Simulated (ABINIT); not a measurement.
# RbBr (Fm-3m): Bethe-Salpeter spectra with ABINIT, part 2 of 3

Wanted: excitons and ε₂ of RbBr (Fm-3m), with cost.

ABINIT 10.8.3; PBE and many-body steps on it, plane waves. Known limits of the many-body steps: not at the basis limit; no spin-orbit coupling; bindings not settled in the k mesh.

So far. Step 5 (Excitons): The lowest state lies at 5.781 eV, 1.086 eV under the direct gap. Step 6 (Triplet (no exchange term)): The lowest triplet lies at 5.737 eV; without spin-orbit coupling triplets are dark, so no spectrum is read.

The database entry behind the starting cell differs from later determinations by our own check (about 0.5 % short), so it need not match the best structure at ambient conditions.

## (7) Beyond Tamm-Dancoff

Level of this step: Bethe-Salpeter equation on PBE with a scissors shift, plane waves, norm-conserving pseudopotentials (ABINIT).

The input, run.abi:

```
acell 3*1.0 Angstrom
rprim 
  0.000000000000 3.427000000000 3.427000000000
  3.427000000000 0.000000000000 3.427000000000
  3.427000000000 3.427000000000 -0.000000000000
ntypat 2
znucl 37 35
natom 2
typat 1 2
xred 
  0.000000000000 0.000000000000 0.000000000000
  0.500000000000 0.500000000000 0.500000000000
pp_dirpath "pseudos"
pseudos "Rb.upf, Br.upf"
ecut 19
ngkpt 4 4 4
nshiftk 1
shiftk 0 0 0
kptopt 1
chksymbreak 0
istwfk *1
occopt 1
irdwfk 1
optdriver 99
bs_calctype 1
mbpt_sciss 2.503 eV
bs_loband 6
nband 12
bs_exchange_term 1
bs_coulomb_term 11
bs_coupling 1
bs_algorithm 1
bs_freq_mesh 0 11 0.1 eV
zcut 0.15 eV
ecuteps 4
ecutwfn 12
inclvkb 2
irdscr 1
indata_prefix "in"
outdata_prefix "out"
tmpdata_prefix "tmp"
```

The run is started by

```
OMP_NUM_THREADS=1 mpirun -n 4 abinit run.abi > log
```

Numbers of over 12 decimals in the logs are rounded to 6 here.

Output:

```text
.Version 10.8.3 of ABINIT. v10.8.2 released Aug 2026.

 Symmetries : space group Fm -3 m (#225); Bravais cF (face-center cubic)
[... echo of the input left out ...]
== DATASET  1 ==================================================================
-   mpi_nproc: 4, omp_nthreads: 1 (-1 if OMP is not activated)

--- !DatasetInfo
iteration_state: {dtset: 1, }
dimensions: {natom: 2, nkpt: 8, mband: 12, nsppol: 1, nspinor: 1, nspden: 1, mpw: 1090, }
cutoff_energies: {ecut:  12.0, pawecutdg:  -1.0, }
electrons: {nelect:   1.60000000E+01, charge:   0.00000000E+00, occopt:   1.00000000E+00, tsmear:   1.00000000E-02, }

 Exciton: Calculation of dielectric properties by solving the Bethe-Salpeter equation
 in frequency domain and reciprocal space on a transitions basis set.
 Based on a program developed by L. Reining, V. Olevano, F. Sottile,
 S. Albrecht, and G. Onida. Incorporated in ABINIT by M. Giantomassi.

.Using double precision arithmetic ; gwpc =  8

[... cell and pseudopotentials left out ...]
--------------------------------------------------------------------------------

 ==== K-mesh for the wavefunctions ====
 Number of points in the irreducible wedge :     8
[... list of points left out ...]
 Together with 48 symmetry operations and time-reversal symmetry
 yields    64 points in the full Brillouin Zone.

 ==== Q-mesh for the screening function ====
 Number of points in the irreducible wedge :     8
[... list of points left out ...]
 Together with 48 symmetry operations and time-reversal symmetry
 yields    64 points in the full Brillouin Zone.

 vcoul_init : cutoff-mode = AUXILIARY_FUNCTION
 q-points for optical limit:   1
     1)      0.000010    0.000020    0.000030
 setmesh: FFT mesh size selected  =    24x   24x   24
[...]
q = (  0.000000  1.190152  0.000000) [r.l.u.]
 q = (  0.000000  0.000000  1.190152) [r.l.u.]
 q = (  0.000000  1.030702  1.030702) [r.l.u.]
 q = (  1.030702  0.000000  1.030702) [r.l.u.]
 q = (  1.030702  1.030702  0.000000) [r.l.u.]
 Number of electrons calculated from density =   15.9965; Expected =   16.0000
 average of density, n =  0.029448
 r_s =    2.0089
 omega_plasma =   16.5533 [eV]

. Writing resonant excitonic Hamiltonian on file out_BSR; file size=   0.00 [Gb].
. Writing coupling excitonic Hamiltonian on file out_BSC; file size=   0.00 [Gb].
. Direct diagonalization of the full excitonic Hamiltonian, Matrix size= 1536
. Using LAPACK sequential version to solve FHv = ev with H positive definite.
 First excitonic eigenvalue:    5.78 [eV].
 Last  excitonic eigenvalue:   12.04 [eV].

 GW  direct gap       6.87  0.00 [eV]
 EXC direct gap       5.78  0.00 [eV]
 EXC binding energy   1.08  0.00 [eV]

 Excitonic eigenvalues up to the GW energy gap [eV]
769 (  5.78  0.00)
770 (  5.78  0.00)
771 (  5.78  0.00)
772 (  6.77  0.00)
773 (  6.78  0.00)
774 (  6.78  0.00)

 Macroscopic dielectric function:
 omega [eV] <KS_RPA_nlf>  <GW_RPA_nlf>  <BSE>
   0.0000   2.0299   0.0000   1.7629   0.0000   1.8814  -0.0000
   0.1000   2.0302   0.0006   1.7630   0.0002   1.8816   0.0005
   0.2000   2.0308   0.0013   1.7633   0.0005   1.8820   0.0009
[...]
0.8000   2.0439   0.0053   1.7683   0.0020   1.8912   0.0037
   0.9000   2.0477   0.0060   1.7697   0.0023   1.8938   0.0042

 Writing KS-RPA macroscopic dielectric function without local fields to file: out_RPA_NLF_MDF
 Writing GW-RPA macroscopic dielectric function without local fields to file: out_GW_NLF_MDF
 Writing EXC Macroscopic dielectric function to file: out_EXC_MDF

== END DATASET(S) ==============================================================
================================================================================

 -outvars: echo values of variables after computation  --------
           etotal      0.0000000000E+00
            nband          12
             nkpt           8
          spgroup         225
 [... the other variables as echoed above ...]

 Calculation completed.
```

Wall time 56 s (4 MPI ranks of Arm Neoverse V1, shared host); peak memory 0.38 GiB; 3.7 min of CPU time.

This step gave:

```
direct gap of the transition levels              : 6.867 eV
transitions in the window                        : 768
lowest state                                     : 5.78 eV
binding of the lowest state below the direct gap : 1.087 eV
Coulomb term of one mesh cell                    : 1.001 eV
```

The binding is 1.1 times the screened Coulomb term of one mesh cell (1.00 eV), so it is not shown settled.

The lowest state lies at 5.780 eV, 1.087 eV under the direct gap.

The ε₂ has structure finer than the step of the table below, so its rows give means over 0.5 eV, whole bins alone (the curve runs from 0 to 10.9 eV). Peaks (eV: height): BSE 5.80: 2.74, 6.80: 4.56, 8.20: 2.38, 10.20: 3.12; no electron-hole interaction 6.90: 0.755, 8.30: 3.85, 10.10: 3.60; Kohn-Sham, no shift 4.40: 0.747, 5.80: 3.86, 7.60: 3.61, 9.00: 3.29.

Mean over the three Cartesian directions of q; broadening 0.15 eV; transition window only. Limits: finite bands, cutoff and mesh; no spin-orbit coupling; exciton not shown settled in the k mesh. Table of ε₂ by photon energy; means over each step:

```csv
photon energy (eV),BSE,no electron-hole interaction,"Kohn-Sham, no shift"
0.5,0.00231,0.00124,0.00326
1.0,0.00475,0.00254,0.00679
1.5,0.00752,0.00391,0.0109
2.0,0.0108,0.00545,0.0162
2.5,0.0151,0.00722,0.0234
3.0,0.0209,0.00934,0.0352
3.5,0.0295,0.0120,0.0606
4.0,0.0440,0.0153,0.212
4.5,0.0731,0.0200,0.473
5.0,0.160,0.0267,0.254
5.5,0.963,0.0380,1.22
6.0,1.38,0.0629,2.23
6.5,1.75,0.211,2.05
7.0,2.52,0.476,3.14
7.5,1.58,0.255,3.23
8.0,1.85,1.20,2.07
8.5,1.77,2.24,2.02
9.0,1.59,2.05,2.87
9.5,1.14,3.14,2.09
10.0,1.90,3.23,0.869
10.5,2.28,2.08,0.205
```

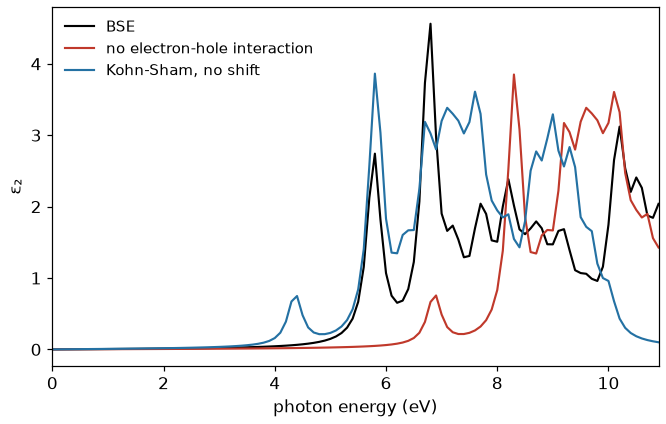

ε₂ against photon energy.

## (8) Dielectric constant by perturbation theory

The response to a uniform field gives ε∞, a yardstick for the screening that GW builds on its mesh.

This step: DFT, PBE, linear response to an electric field, plane waves, norm-conserving pseudopotentials.

The input, run.abi:

```
acell 3*1.0 Angstrom
rprim 
  0.000000000000 3.427000000000 3.427000000000
  3.427000000000 0.000000000000 3.427000000000
  3.427000000000 3.427000000000 -0.000000000000
ntypat 2
znucl 37 35
natom 2
typat 1 2
xred 
  0.000000000000 0.000000000000 0.000000000000
  0.500000000000 0.500000000000 0.500000000000
pp_dirpath "pseudos"
pseudos "Rb.upf, Br.upf"
ecut 19
ngkpt 6 6 6
nshiftk 1
shiftk 0.5 0.5 0.5
chksymbreak 0
ndtset 3
nband 8
occopt 1
istwfk *1
nstep 60
tolwfr1 1e-18
iscf2 -3
rfelfd2 2
kptopt2 2
getwfk2 1
tolwfr2 1e-18
rfelfd3 3
kptopt3 2
getwfk3 1
getddk3 2
tolvrs3 1e-08
rfdir 1 1 1
nqpt2 1
nqpt3 1
qpt 0 0 0
prtwf3 0
prtden 0
optforces1 0
optstress1 0
kptopt1 1
indata_prefix "in"
outdata_prefix "out"
tmpdata_prefix "tmp"
```

Output:

```text
.Version 10.8.3 of ABINIT. v10.8.2 released Aug 2026.

 DATASET    1 : space group Fm -3 m (#225); Bravais cF (face-center cubic)
[... echo of the input left out ...]
== DATASET  1 ==================================================================
-   mpi_nproc: 4, omp_nthreads: 1 (-1 if OMP is not activated)

--- !DatasetInfo
iteration_state: {dtset: 1, }
dimensions: {natom: 2, nkpt: 28, mband: 8, nsppol: 1, nspinor: 1, nspden: 1, mpw: 2167, }
cutoff_energies: {ecut:  19.0, pawecutdg:  -1.0, }
[...]
(from electric field response)
   if specified in the inputs, charge neutrality has been imposed
     j1       j2             matrix element
  dir pert dir pert     real part    imaginary part

[...]
2    2   3    4        -0.0000000000         0.0000000000
   3    2   3    4        -1.1566597646         0.0000000000

== END DATASET(S) ==============================================================
================================================================================

 -outvars: echo values of variables after computation  --------
          spgroup         225
 [... the other variables as echoed above ...]

 Calculation completed.
```

Wall time 57 s (4 MPI ranks); peak memory 0.39 GiB; 3.8 min of CPU time.

The field response gives a mean ε∞ of 2.55, which the model screening below takes as its input.

## (9) Model screening

This step: Bethe-Salpeter equation on PBE with a scissors shift, plane waves, norm-conserving pseudopotentials.

The input, run.abi:

```
acell 3*1.0 Angstrom
rprim 
  0.000000000000 3.427000000000 3.427000000000
  3.427000000000 0.000000000000 3.427000000000
  3.427000000000 3.427000000000 -0.000000000000
ntypat 2
znucl 37 35
natom 2
typat 1 2
xred 
  0.000000000000 0.000000000000 0.000000000000
  0.500000000000 0.500000000000 0.500000000000
pp_dirpath "pseudos"
pseudos "Rb.upf, Br.upf"
ecut 19
ngkpt 4 4 4
nshiftk 1
shiftk 0 0 0
kptopt 1
chksymbreak 0
istwfk *1
occopt 1
irdwfk 1
optdriver 99
bs_calctype 1
mbpt_sciss 2.503 eV
bs_loband 6
nband 14
bs_exchange_term 1
bs_coulomb_term 21
bs_coupling 0
bs_algorithm 2
bs_freq_mesh 0 13 0.1 eV
zcut 0.15 eV
ecuteps 4
ecutwfn 12
inclvkb 2
mdf_epsinf 2.55
irdden 1
bs_haydock_niter 300
bs_haydock_tol -0.02 0
indata_prefix "in"
outdata_prefix "out"
tmpdata_prefix "tmp"
```

Output:

```text
.Version 10.8.3 of ABINIT. v10.8.2 released Aug 2026.

 Symmetries : space group Fm -3 m (#225); Bravais cF (face-center cubic)
[... echo of the input left out ...]
== DATASET  1 ==================================================================
-   mpi_nproc: 4, omp_nthreads: 1 (-1 if OMP is not activated)

--- !DatasetInfo
iteration_state: {dtset: 1, }
dimensions: {natom: 2, nkpt: 8, mband: 14, nsppol: 1, nspinor: 1, nspden: 1, mpw: 1090, }
cutoff_energies: {ecut:  12.0, pawecutdg:  -1.0, }
[...]
0.1000   2.2409   0.0007   1.9308   0.0003   2.0769   0.0005
   0.2000   2.2416   0.0014   1.9311   0.0006   2.0774   0.0009
[...]
0.8000   2.2560   0.0059   1.9368   0.0023   2.0869   0.0038
   0.9000   2.2602   0.0067   1.9384   0.0026   2.0896   0.0043

== END DATASET(S) ==============================================================
================================================================================

 -outvars: echo values of variables after computation  --------
           etotal      0.0000000000E+00
            nband          14
             nkpt           8
          spgroup         225
 [... the other variables as echoed above ...]

 Calculation completed.
```

The job ended after 44 s (4 MPI ranks; peak memory 0.36 GiB; 3 min of CPU time).

This step gave:

```
direct gap of the transition levels : 6.867 eV
transitions in the window           : 1152
Coulomb term of one mesh cell       : 0.9295 eV
```

The ε₂ has structure finer than the step of the table below, so its rows give means over 0.5 eV, whole bins alone (the curve runs from 0 to 13 eV). Peaks (eV: height): BSE 5.90: 2.26, 7.00: 4.73, 8.30: 2.69, 9.70: 2.52, 10.30: 3.79, 11.60: 3.28; no electron-hole interaction 6.90: 0.760, 8.30: 3.86, 10.10: 3.66, 11.80: 4.19; Kohn-Sham, no shift 4.40: 0.752, 5.80: 3.87, 7.60: 3.66, 9.30: 4.19.

Mean over the three Cartesian directions of q; broadening 0.15 eV; transition window only. Limits: finite bands, cutoff and mesh; no spin-orbit coupling; exciton not shown settled in the k mesh. ε₂ against photon energy; means over each step:

```csv
photon energy (eV),BSE,no electron-hole interaction,"Kohn-Sham, no shift"
0.5,0.00238,0.00140,0.00361
1.0,0.00488,0.00290,0.00752
1.5,0.00766,0.00444,0.0120
2.0,0.0109,0.00616,0.0176
2.5,0.0150,0.00815,0.0253
3.0,0.0204,0.0105,0.0376
3.5,0.0280,0.0134,0.0637
4.0,0.0399,0.0170,0.216
4.5,0.0619,0.0220,0.477
5.0,0.117,0.0292,0.260
5.5,0.479,0.0409,1.23
6.0,1.37,0.0664,2.24
6.5,0.886,0.216,2.07
7.0,3.24,0.482,3.17
7.5,1.43,0.262,3.27
8.0,1.95,1.21,2.30
8.5,2.11,2.26,2.24
9.0,1.71,2.06,3.55
9.5,1.82,3.17,3.39
10.0,2.54,3.28,2.76
10.5,3.17,2.31,1.40
11.0,2.62,2.24,0.472
11.5,2.80,3.55,0.255
12.0,1.89,3.40,0.0939
12.5,0.802,2.77,0.0570
```

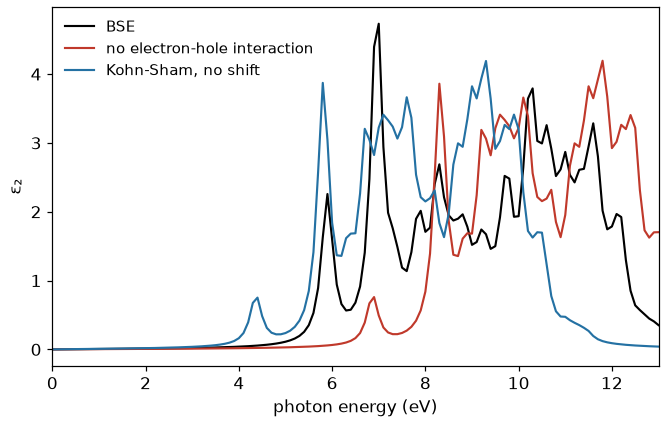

ε₂ against photon energy.

## (10) Empty states on the mesh, 6×6×6 mesh, 22 bands

This step: DFT, PBE, plane waves, norm-conserving pseudopotentials.

The input, run.abi:

```
acell 3*1.0 Angstrom
rprim 
  0.000000000000 3.427000000000 3.427000000000
  3.427000000000 0.000000000000 3.427000000000
  3.427000000000 3.427000000000 -0.000000000000
ntypat 2
znucl 37 35
natom 2
typat 1 2
xred 
  0.000000000000 0.000000000000 0.000000000000
  0.500000000000 0.500000000000 0.500000000000
pp_dirpath "pseudos"
pseudos "Rb.upf, Br.upf"
ecut 19
ngkpt 6 6 6
nshiftk 1
shiftk 0.11 0.21 0.31
kptopt 3
chksymbreak 0
iscf -2
irdden 1
istwfk *1
nband 22
nbdbuf 4
tolwfr 1e-09
nstep 60
prtvol 0
indata_prefix "in"
outdata_prefix "out"
tmpdata_prefix "tmp"
```

Output:

```text
.Version 10.8.3 of ABINIT. v10.8.2 released Aug 2026.

 Symmetries : space group Fm -3 m (#225); Bravais cF (face-center cubic)
[... echo of the input left out ...]
== DATASET  1 ==================================================================
-   mpi_nproc: 4, omp_nthreads: 1 (-1 if OMP is not activated)

--- !DatasetInfo
iteration_state: {dtset: 1, }
dimensions: {natom: 2, nkpt: 216, mband: 22, nsppol: 1, nspinor: 1, nspden: 1, mpw: 2171, }
cutoff_energies: {ecut:  19.0, pawecutdg:  -1.0, }
[...]
-0.93590   -0.48608   -0.35051   -0.35048   -0.35040   -0.03937   -0.03854   -0.03841
   0.12392    0.22827    0.23038    0.23083    0.26274    0.26368    0.36818    0.52903
   0.53084    0.54297    0.54936    0.56499    0.56763    0.64214
 prteigrs : prtvol=0 or 1, do not print more k-points.

== END DATASET(S) ==============================================================
================================================================================

 -outvars: echo values of variables after computation  --------
            nband          22
             nkpt         216
          spgroup         225
 [... the other variables as echoed above ...]

 Calculation completed.
```

The job ended after 42 s (4 MPI ranks; peak memory 0.4 GiB; 2.8 min of CPU time).

This step gave:

| Property | Result |
| --- | --- |
| gap | 4.417 eV |
| k of the valence top | 0.0183, 0.035, 0.0517 |
| k of the conduction bottom | 0.0183, 0.035, 0.0517 |
| least direct gap | 4.417 eV |
| k points computed | 216 |
| lowest point of the top converged band, above the valence top | 13.12 eV |

On this mesh the gap is 4.417 eV.

## (11) Denser, shifted k mesh (6×6×6)

This step: Bethe-Salpeter equation on PBE with a scissors shift, plane waves, norm-conserving pseudopotentials.

Edit run.abi of step 10 so:

```diff
@@ -20,10 +20,23 @@
 chksymbreak 0
-iscf -2
+istwfk *1
+occopt 1
+irdwfk 1
+optdriver 99
+bs_calctype 1
+mbpt_sciss 2.503 eV
+bs_loband 6
+nband 14
+bs_exchange_term 1
+bs_coulomb_term 21
+bs_coupling 0
+bs_algorithm 2
+bs_freq_mesh 0 13 0.1 eV
+zcut 0.15 eV
+ecuteps 3
+ecutwfn 12
+inclvkb 2
+mdf_epsinf 2.55
 irdden 1
-istwfk *1
-nband 22
-nbdbuf 4
-tolwfr 1e-09
-nstep 60
-prtvol 0
+bs_haydock_niter 300
+bs_haydock_tol -0.02 0
 indata_prefix "in"
```

Output:

```text
.Version 10.8.3 of ABINIT. v10.8.2 released Aug 2026.

 Symmetries : space group Fm -3 m (#225); Bravais cF (face-center cubic)
[... echo of the input left out ...]
== DATASET  1 ==================================================================
-   mpi_nproc: 4, omp_nthreads: 1 (-1 if OMP is not activated)

--- !DatasetInfo
iteration_state: {dtset: 1, }
dimensions: {natom: 2, nkpt: 216, mband: 14, nsppol: 1, nspinor: 1, nspden: 1, mpw: 1090, }
cutoff_energies: {ecut:  12.0, pawecutdg:  -1.0, }
[...]
0.1000   2.2361   0.0007   1.9299   0.0003   2.1214   0.0005
   0.2000   2.2368   0.0014   1.9302   0.0006   2.1219   0.0010
[...]
0.8000   2.2507   0.0056   1.9357   0.0022   2.1323   0.0042
   0.9000   2.2547   0.0064   1.9373   0.0025   2.1352   0.0048

== END DATASET(S) ==============================================================
================================================================================

 -outvars: echo values of variables after computation  --------
           etotal      0.0000000000E+00
            nband          14
             nkpt         216
          spgroup         225
 [... the other variables as echoed above ...]

 Calculation completed.
```

Run time: 7.2 min. Hardware: 4 MPI ranks; peak memory 2.1 GiB; 29 min of CPU time.

This step gave:

```
direct gap of the transition levels : 6.921 eV
transitions in the window           : 3888
Coulomb term of one mesh cell       : 0.6197 eV
```

## (12) Empty states on the mesh, 8×8×8 mesh, 22 bands

This step: DFT, PBE, plane waves, norm-conserving pseudopotentials.

The input, run.abi:

```
acell 3*1.0 Angstrom
rprim 
  0.000000000000 3.427000000000 3.427000000000
  3.427000000000 0.000000000000 3.427000000000
  3.427000000000 3.427000000000 -0.000000000000
ntypat 2
znucl 37 35
natom 2
typat 1 2
xred 
  0.000000000000 0.000000000000 0.000000000000
  0.500000000000 0.500000000000 0.500000000000
pp_dirpath "pseudos"
pseudos "Rb.upf, Br.upf"
ecut 19
ngkpt 8 8 8
nshiftk 1
shiftk 0.11 0.21 0.31
kptopt 3
chksymbreak 0
iscf -2
irdden 1
istwfk *1
nband 22
nbdbuf 4
tolwfr 1e-09
nstep 60
prtvol 0
indata_prefix "in"
outdata_prefix "out"
tmpdata_prefix "tmp"
```

Output:

```text
.Version 10.8.3 of ABINIT. v10.8.2 released Aug 2026.

 Symmetries : space group Fm -3 m (#225); Bravais cF (face-center cubic)
[... echo of the input left out ...]
== DATASET  1 ==================================================================
-   mpi_nproc: 4, omp_nthreads: 1 (-1 if OMP is not activated)

--- !DatasetInfo
iteration_state: {dtset: 1, }
dimensions: {natom: 2, nkpt: 512, mband: 22, nsppol: 1, nspinor: 1, nspden: 1, mpw: 2170, }
cutoff_energies: {ecut:  19.0, pawecutdg:  -1.0, }
[...]
-0.93590   -0.48607   -0.35049   -0.35048   -0.35043   -0.03890   -0.03843   -0.03835
   0.12312    0.22877    0.22997    0.23022    0.26246    0.26300    0.36693    0.53399
   0.53497    0.54331    0.55174    0.56208    0.56362    0.64973
 prteigrs : prtvol=0 or 1, do not print more k-points.

== END DATASET(S) ==============================================================
================================================================================

 -outvars: echo values of variables after computation  --------
            nband          22
             nkpt         512
          spgroup         225
 [... the other variables as echoed above ...]

 Calculation completed.
```

The job ended after 97 s (4 MPI ranks; peak memory 0.61 GiB; 6.4 min of CPU time).

This step gave:

* gap: 4.394 eV
* k of the valence top: 0.0138, 0.0263, 0.0388
* k of the conduction bottom: 0.0138, 0.0263, 0.0388
* least direct gap: 4.394 eV
* k points computed: 512
* lowest point of the top converged band, above the valence top: 13.09 eV

On this mesh the gap is 4.394 eV.

## (13) Denser, shifted k mesh (8×8×8)

This step: Bethe-Salpeter equation on PBE with a scissors shift, plane waves, norm-conserving pseudopotentials.

Edit run.abi of step 12 so:

```diff
@@ -20,10 +20,23 @@
 chksymbreak 0
-iscf -2
+istwfk *1
+occopt 1
+irdwfk 1
+optdriver 99
+bs_calctype 1
+mbpt_sciss 2.503 eV
+bs_loband 6
+nband 12
+bs_exchange_term 1
+bs_coulomb_term 21
+bs_coupling 0
+bs_algorithm 2
+bs_freq_mesh 0 13 0.1 eV
+zcut 0.15 eV
+ecuteps 3
+ecutwfn 12
+inclvkb 2
+mdf_epsinf 2.55
 irdden 1
-istwfk *1
-nband 22
-nbdbuf 4
-tolwfr 1e-09
-nstep 60
-prtvol 0
+bs_haydock_niter 300
+bs_haydock_tol -0.02 0
 indata_prefix "in"
```

Output:

```text
.Version 10.8.3 of ABINIT. v10.8.2 released Aug 2026.

 Symmetries : space group Fm -3 m (#225); Bravais cF (face-center cubic)
[... echo of the input left out ...]
== DATASET  1 ==================================================================
-   mpi_nproc: 4, omp_nthreads: 1 (-1 if OMP is not activated)

--- !DatasetInfo
iteration_state: {dtset: 1, }
dimensions: {natom: 2, nkpt: 512, mband: 12, nsppol: 1, nspinor: 1, nspden: 1, mpw: 1096, }
cutoff_energies: {ecut:  12.0, pawecutdg:  -1.0, }
[...]
0.1000   2.0195   0.0006   1.7574   0.0002   1.9229   0.0005
   0.2000   2.0201   0.0012   1.7576   0.0005   1.9233   0.0009
[...]
0.8000   2.0326   0.0051   1.7625   0.0020   1.9326   0.0038
   0.9000   2.0362   0.0058   1.7639   0.0022   1.9353   0.0043

== END DATASET(S) ==============================================================
================================================================================

 -outvars: echo values of variables after computation  --------
           etotal      0.0000000000E+00
            nband          12
             nkpt         512
          spgroup         225
 [... the other variables as echoed above ...]

 Calculation completed.
```

Run time: 18 min. Hardware: 4 MPI ranks; peak memory 3.8 GiB; 70 min of CPU time.

This step gave:

- direct gap of the transition levels: 6.897 eV
- transitions in the window: 6144
- Coulomb term of one mesh cell: 0.4647 eV

(Part 2 of 3 ends here.)

[Paths, hosts, dates, memory and timing lines, banners, echoed tables and standing remarks are left out of the program output.]

[Logs are printed without paths, hosts, clocks, repeated set-up lines and the standing remarks that a program may print on its own settings, such as how far it seeks lower states.]

[Runs of the session that timed out or met a known fault of the program may be left out.]

[Hosts, paths, dates, database ids (printed as entryN), source tags and the programs' standing remarks are cut or masked in the printed files.]

[G0W0 gaps are taken among the corrected bands and points alone; a level outside them can change the order at an edge.]

[Where the unnamed code stands beside ABINIT at settings called matched, ABINIT's density can come from a denser mesh and the files from another edition; pairs whose starting gaps differed by over 0.03 eV were left out, so agreement reads better than it is.]
